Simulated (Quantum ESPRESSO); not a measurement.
# AlP: electron bands

AlP in the hexagonal space group P6₃mc, a = 3.899 Å and c = 6.300 Å. The plot shows bands calculated in Quantum ESPRESSO with the PBEsol functional (a plane-wave cutoff of 544 eV and 6 × 6 × 4 k-points). Dots are the computed points. Zero is the top of the valence band.

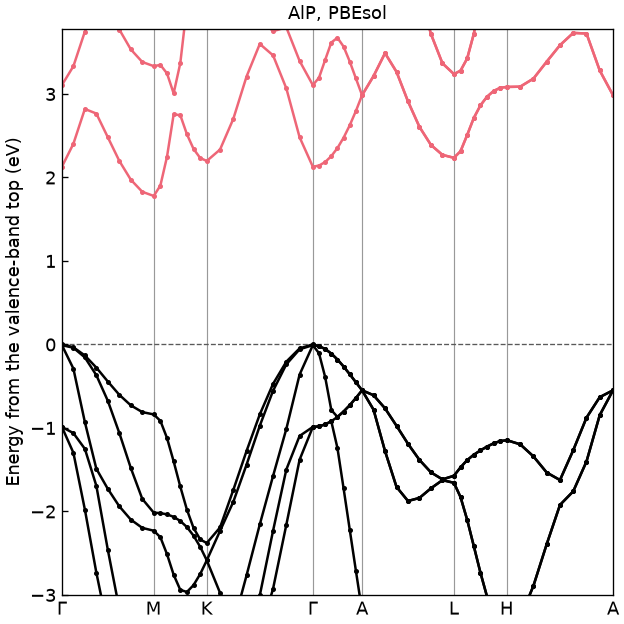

Along this path the valence-band top lies at Γ and the conduction-band bottom at M. The gap between them is 1.78 eV and indirect; the smallest vertical gap is 2.13 eV, at Γ. PBEsol as a rule gives too small a gap, so the measured one is probably larger. This is not the usual form of AlP, which has the space group F4̄3m.

| point | highest filled (eV) | lowest empty (eV) | difference (eV) |
| --- | --- | --- | --- |
| Γ | 0.00 | 2.13 | 2.13 |
| M | −0.84 | 1.78 | 2.62 |
| K | −2.38 | 2.20 | 4.58 |
| A | −0.55 | 2.99 | 3.54 |
| L | −1.57 | 2.24 | 3.81 |
| H | −1.15 | 3.08 | 4.23 |

Cost of the run (Quantum ESPRESSO's pw.x, bands at fixed density, PBEsol, AlP, 4 atoms, cutoff 40 Ry): 22 s of wall time on 4 MPI ranks of Arm Neoverse V1, shared host. The earlier runs whose files it reads are not counted.

[This study's Quantum ESPRESSO runs used version 7.5.]
